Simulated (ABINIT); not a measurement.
## BaO2 (I4/mmm): G0W0 with ABINIT, start to end

How does a plane-wave GW calculation on BaO2 (I4/mmm) run from the first input to the gap?

Calculated with ABINIT 10.8.3; LDA and many-body steps on it, plane waves.

## (1) The structure

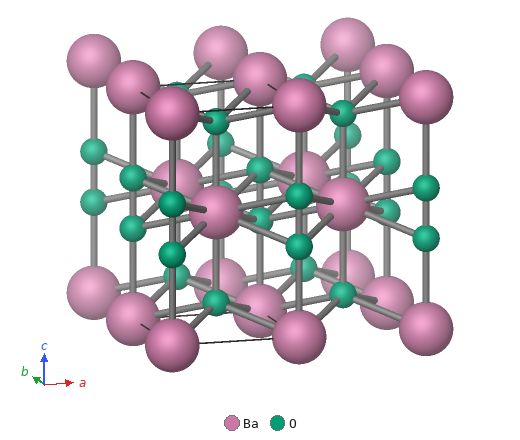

The cell as given, slightly off an axis (barium pink, oxygen teal). 2×2×1 cells are drawn. This picture shows the conventional cell, with its axes. Some periodic images of atoms are drawn too.

As a file:

```cif
data_structure
_symmetry_space_group_name_H-M 'I4/mmm'
_symmetry_Int_Tables_number 139
_cell_length_a 3.8016
_cell_length_b 3.8016
_cell_length_c 6.7786
_cell_angle_alpha 90.000
_cell_angle_beta 90.000
_cell_angle_gamma 90.000
_cell_volume 97.97
loop_
_atom_site_label
_atom_site_type_symbol
_atom_site_symmetry_multiplicity
_atom_site_Wyckoff_symbol
_atom_site_fract_x
_atom_site_fract_y
_atom_site_fract_z
_atom_site_occupancy
Ba1 Ba 2 a 0.00000 0.00000 0.00000 1
O1 O 4 e 0.00000 0.00000 0.39070 1
```

The cell and positions come from the Crystallography Open Database and are kept as given unless a step says otherwise. Spin-orbit coupling is left out unless a step names it.

## (2) Ground state

This step: ABINIT 10.8.3; DFT, LDA, plane waves, norm-conserving pseudopotentials.

The ground-state density comes first.

run.abi

```
acell 3*1.0 Angstrom
rprim 
  -1.900800000000 1.900800000000 3.389300000000
  1.900800000000 -1.900800000000 3.389300000000
  1.900800000000 1.900800000000 -3.389300000000
ntypat 2
znucl 56 8
natom 3
typat 1 2 2
xred 
  0.000000000000 0.000000000000 0.000000000000
  0.390700000000 0.390700000000 0.000000000000
  0.609300000000 0.609300000000 0.000000000000
pp_dirpath "pseudos"
pseudos "Ba.upf, O.upf"
ecut 36
ngkpt 8 8 8
nshiftk 1
shiftk 0 0 0
kptopt 1
chksymbreak 0
nband 16
occopt 1
tolvrs 1e-10
nstep 60
prtwf 0
optforces 0
optstress 0
indata_prefix "in"
outdata_prefix "out"
tmpdata_prefix "tmp"
```

Started as:

```
$ OMP_NUM_THREADS=1 mpirun -n 4 abinit run.abi > log
```

Numbers of over 12 decimals in the logs are rounded to 6 here.

The log of the run:

```text
.Version 10.8.3 of ABINIT. v10.8.2 released Aug 2026.

 Symmetries : space group I4/m m m (#139); Bravais tI (body-center tetrag.)
================================================================================
 Values of the parameters that define the memory need of the present run
     intxc =       0    ionmov =       0      iscf =       7    lmnmax =       6
     lnmax =       6     mgfft =      48  mpssoang =       3    mqgrid =    3001
     natom =       3  nloc_mem =       1    nspden =       1   nspinor =       1
    nsppol =       1      nsym =      16    n1xccc =    2501    ntypat =       2
    occopt =       1   xclevel =       1
-    mband =          16        mffmem =           1         mkmem =          15
       mpw =        3433          nfft =      110592          nkpt =          59
================================================================================
  Rough estimation (10% accuracy) of disk space for files :
================================================================================

--------------------------------------------------------------------------------
------------- Echo of variables that govern the present computation ------------
--------------------------------------------------------------------------------
 -outvars: echo values of preprocessed input variables --------
            acell      1.8897261259E+00  1.8897261259E+00  1.8897261259E+00 Bohr

      chksymbreak           0
             ecut      3.60000000E+01 Hartree
-          fftalg         312

              ixc       -1012
              kpt      0.00000000E+00  0.00000000E+00  0.00000000E+00
                       1.25000000E-01  0.00000000E+00  0.00000000E+00
                       2.50000000E-01  0.00000000E+00  0.00000000E+00
                       3.75000000E-01  0.00000000E+00  0.00000000E+00
                       5.00000000E-01  0.00000000E+00  0.00000000E+00
                       1.25000000E-01  1.25000000E-01  0.00000000E+00
                       2.50000000E-01  1.25000000E-01  0.00000000E+00
                       3.75000000E-01  1.25000000E-01  0.00000000E+00
                       5.00000000E-01  1.25000000E-01  0.00000000E+00
   [... 39 further rows ...]
                       5.00000000E-01  5.00000000E-01  2.50000000E-01
                      -3.75000000E-01  5.00000000E-01  2.50000000E-01
                       outvar_i_n : Printing only first  50 k-points.
         kptrlatt        8    0    0      0    8    0      0    0    8
          kptrlen      5.74718627E+01
P           mkmem          15
            natom           3
            nband          16
            ngfft          48      48      48
             nkpt          59
            nstep          60
             nsym          16
           ntypat           2
              occ      2.000000  2.000000  2.000000  2.000000  2.000000  2.000000
                       2.000000  2.000000  2.000000  2.000000  2.000000  0.000000
                       0.000000  0.000000  0.000000  0.000000
        optforces           0
        optstress           0
            prtwf           0
            rprim     -1.9008000000E+00  1.9008000000E+00  3.3893000000E+00
[...]
spgroup         139

           tolvrs      1.00000000E-10

             xred      0.0000000000E+00  0.0000000000E+00  0.0000000000E+00
[...]
znucl       56.00000    8.00000

================================================================================

 chkinp: Checking input parameters for consistency.

================================================================================
== DATASET  1 ==================================================================
-   mpi_nproc: 4, omp_nthreads: 1 (-1 if OMP is not activated)

--- !DatasetInfo
iteration_state: {dtset: 1, }
dimensions: {natom: 3, nkpt: 59, mband: 16, nsppol: 1, nspinor: 1, nspden: 1, mpw: 3433, }
cutoff_energies: {ecut:  36.0, pawecutdg:  -1.0, }
electrons: {nelect:   2.20000000E+01, charge:   0.00000000E+00, occopt:   1.00000000E+00, tsmear:   1.00000000E-02, }

 Real(R)+Recip(G) space primitive vectors, cartesian coordinates (Bohr,Bohr^-1):
 R(1)= -3.5919914  3.5919914  6.4048488  G(1)=  0.0000000  0.1391986  0.0780659
 R(2)=  3.5919914 -3.5919914  6.4048488  G(2)=  0.1391986  0.0000000  0.0780659
 R(3)=  3.5919914  3.5919914 -6.4048488  G(3)=  0.1391986  0.1391986  0.0000000
 Unit cell volume ucvol=  3.3055174E+02 bohr^3
 Angles (23,13,12)=  1.27868841E+02  1.27868841E+02  7.68375972E+01 degrees

 getcut: wavevector=  0.0000  0.0000  0.0000  ngfft=  48  48  48
         ecut(hartree)=     36.000   => boxcut(ratio)=   2.17452

--- Pseudopotential description ------------------------------------------------
- Ba Generated using ONCVPSP code by D. R. Hamann
- 56.00000  10.00000  180309                  znucl, zion, pspdat
12 -1012 2 -1 1912                            pspcod,pspxc,lmax,lloc,mmax
     nproj     2     2     2
  pspatm : epsatm=   25.95172157
         --- l  ekb(1:nproj) -->
[...]
pspatm: atomic psp has been read  and splines computed

- O Generated using ONCVPSP code by D. R. Hamann
-  8.00000   6.00000  201201                  znucl, zion, pspdat
12 -1012 2 -1 926                             pspcod,pspxc,lmax,lloc,mmax
     nproj     2     2     1
  pspatm : epsatm=    6.27558587
         --- l  ekb(1:nproj) -->
[...]
2   -1.033686
 pspatm: atomic psp has been read  and splines computed

   8.47063653E+02                                ecore*ucvol(ha*bohr**3)
--------------------------------------------------------------------------------

_setup2: Arith. and geom. avg. npw (full set) are    3409.990    3409.980

================================================================================

--- !BeginCycle
iteration_state: {dtset: 1, }
solver: {iscf: 7, nstep: 60, nline: 4, wfoptalg: 0, }
tolerances: {tolvrs: 1.00E-10, }

     iter   Etot(hartree)      deltaE(h)  residm     vres2
 ETOT  1  -61.108690694650    -6.111E+01 8.252E-02 6.088E+02
 ETOT  2  -61.148514691598    -3.982E-02 1.393E-02 5.103E+02
 ETOT  3  -61.234685595930    -8.617E-02 6.089E-03 2.114E+01
 ETOT  4  -61.237090628793    -2.405E-03 1.821E-03 1.168E+00
 ETOT  5  -61.237237173486    -1.465E-04 1.245E-03 1.704E-03
 ETOT  6  -61.237237475734    -3.022E-07 1.153E-03 6.838E-05
 ETOT  7  -61.237237480333    -4.599E-09 5.825E-04 1.272E-06
 ETOT  8  -61.237237480389    -5.656E-11 2.942E-04 1.386E-08
 ETOT  9  -61.237237480390    -4.832E-13 1.029E-04 9.393E-10
 ETOT 10  -61.237237480388     1.592E-12 1.299E-04 1.534E-11

 At SCF step   10       vres2   =  1.53E-11 < tolvrs=  1.00E-10 =>converged.

--- !ResultsGS
iteration_state: {dtset: 1, }
comment   : Summary of ground state results
lattice_vectors:
- [ -3.5919914,   3.5919914,   6.4048488, ]
- [  3.5919914,  -3.5919914,   6.4048488, ]
- [  3.5919914,   3.5919914,  -6.4048488, ]
lattice_lengths: [   8.17477,    8.17477,    8.17477, ]
lattice_angles: [127.869, 127.869,  76.838, ] # degrees, (23, 13, 12)
lattice_volume:   3.3055174E+02
convergence: {deltae:  1.592E-12, res2:  1.534E-11, residm:  1.299E-04, diffor:  0.000E+00, }
etotal    :  -6.12372375E+01
entropy   :   0.00000000E+00
fermie    :   1.96558163E-01
cartesian_stress_tensor: null
pressure_GPa: null
xred      :
- [  0.0000E+00,   0.0000E+00,   0.0000E+00, Ba]
- [  3.9070E-01,   3.9070E-01,   1.9288E-18,  O]
- [  6.0930E-01,   6.0930E-01,   3.0080E-18,  O]
cartesian_forces: null
force_length_stats: {min: null, max: null, mean: null, }

 Integrated electronic density in atomic spheres:
 ------------------------------------------------
 Atom  Sphere_radius  Integrated_density
[...]
2        2.00000          6.23957503
    3        2.00000          6.23957503
================================================================================

 ----iterations are completed or convergence reached----

 Mean square residual over all n,k,spin=   45.679E-08; max=  12.991E-05
 reduced coordinates (array xred) for    3 atoms
       0.000000000000      0.000000000000      0.000000000000
       0.390700000000      0.390700000000      0.000000000000
       0.609300000000      0.609300000000      0.000000000000
 rms dE/dt=  0.0000E+00; max dE/dt=  0.0000E+00; dE/dt below (all hartree)
    1       0.000000000000      0.000000000000      0.000000000000
    2       0.000000000000      0.000000000000      0.000000000000
    3       0.000000000000      0.000000000000      0.000000000000

 cartesian coordinates (angstrom) at end:
    1      0.000000     0.000000     0.000000
    2     -0.000000     0.000000     2.648399
    3     -0.000000     0.000000     4.130201
 length scales=  1.889726125908  1.889726125908  1.889726125908 bohr
              =  1.000000000000  1.000000000000  1.000000000000 angstroms
 prteigrs : about to open file out_EIG
 Fermi (or HOMO) energy (hartree) =   0.19656   Average Vxc (hartree)=  -0.39445
 Eigenvalues (hartree) for nkpt=  59  k points:
 kpt#   1, nband= 16, wtk=  0.00195, kpt=  0.0000  0.0000  0.0000 (reduced coord)
  -0.76813   -0.55559   -0.31823   -0.20323   -0.20320   -0.20320   -0.04007    0.06688
   0.06688    0.15235    0.15235    0.31376    0.35976    0.37786    0.46132    0.46376
 prteigrs : prtvol=0 or 1, do not print more k-points.

--- !EnergyTerms
iteration_state     : {dtset: 1, }
comment             : Components of total free energy in Hartree
kinetic             :  2.83614896951190E+01
hartree             :  1.23385834815488E+01
xc                  : -1.48899180465248E+01
Ewald energy        : -4.73571311434164E+01
psp_core            :  2.56257506019784E+00
local_psp           : -4.06444487143505E+01
non_local_psp       : -1.60838781296223E+00
total_energy        : -6.12372374803882E+01
total_energy_eV     : -1.66635012171571E+03
band_energy         : -3.72356379316837E+00

== END DATASET(S) ==============================================================
================================================================================

 -outvars: echo values of variables after computation  --------
           etotal     -6.1237237480E+01
            nband          16
             nkpt          59
          spgroup         139
 [... the other variables as echoed above ...]

 Calculation completed.
```

Wall time 86 s (4 MPI ranks of Intel Xeon Platinum 8259CL at 2.50GHz (Skylake/Cascade Lake), shared host); peak memory 0.41 GiB; 5.7 min of CPU time.

Numbers from this step:

```yaml
total_energy: -1666.3501 eV
gap: 1.995 eV
k_of_the_valence_top: 0.5, 0.5, 0.5
k_of_the_conduction_bottom: 0.5, 0.5, 0.5
least_direct_gap: 1.995 eV
```

The gap is direct, at (0.500, 0.500, 0.500).

(Continued in part 2 of 3.)

[Paths, hosts, dates, memory and timing lines, banners, echoed tables and standing remarks are left out of the program output.]

[Logs are printed without paths, hosts, clocks, repeated set-up lines and the standing remarks that a program may print on its own settings, such as how far it seeks lower states.]

[Runs of the session that timed out or met a known fault of the program may be left out.]

[Hosts, paths, dates, database ids (printed as entryN), source tags and the programs' standing remarks are cut or masked in the printed files.]

[G0W0 gaps are taken among the corrected bands and points alone; a level outside them can change the order at an edge.]

[Where the unnamed code stands beside ABINIT at settings called matched, ABINIT's density can come from a denser mesh and the files from another edition; pairs whose starting gaps differed by over 0.03 eV were left out, so agreement reads better than it is.]
